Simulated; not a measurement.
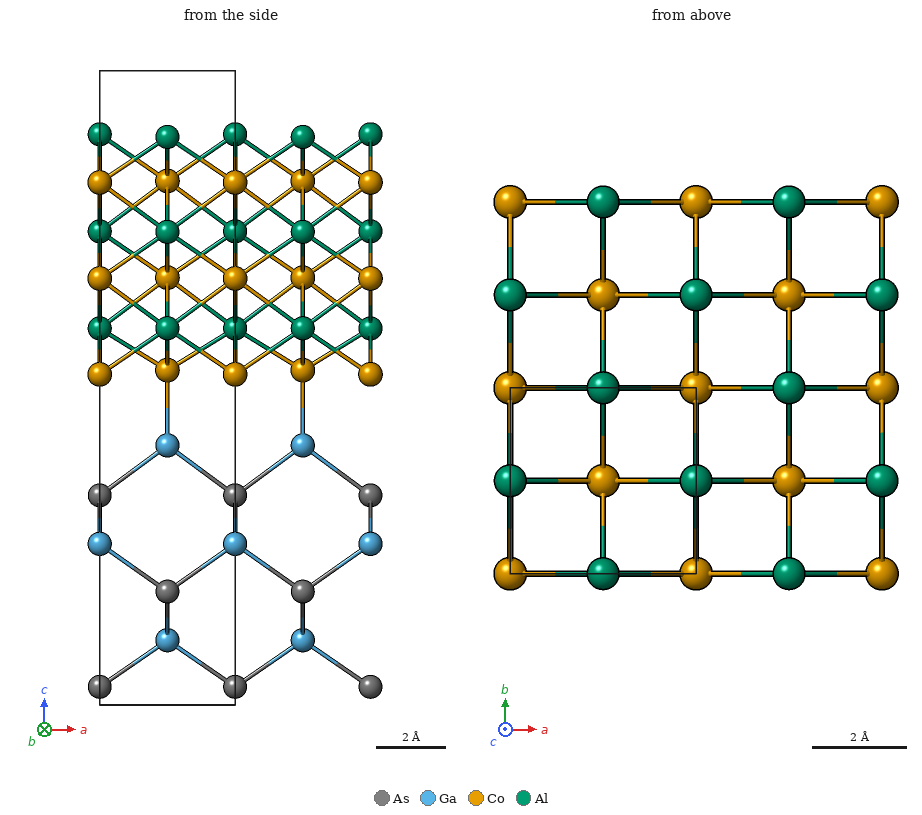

A ball-and-stick picture of a periodic stack of two materials, seen from the side and from above; the box is the simulation cell in a reduced setting, and 2×2 cells are drawn in the plane (a layer on the cell's face shows at both ends).

Q: Identify both sides of the interface and their planes.

A: GaAs (1 0 0) (F-43m, 6 atoms) and AlCo (1 0 0) (Pm-3m, 12 atoms).

Q: Give the in-plane cell and the period of the stack.

A: The in-plane vectors are 3.96 and 3.96 Å long, those of GaAs, to which AlCo is strained; the stack repeats after 18.6 Å.

The atoms and the stacking vector were relaxed with the program, DFT LDA, scalar-relativistic, plane waves, PAW, the in-plane cell held. The two parents, named as they started, are listed structures, not always the stable forms, and thin layers can change their stacking on relaxation.

Cost: the LDA cell relaxation behind this (18 atoms in its input) took 24 min of wall time on 4 threads of AMD EPYC (Zen 3), with a peak memory of 1.9 GiB. The host was shared with other jobs. The program was a development build.
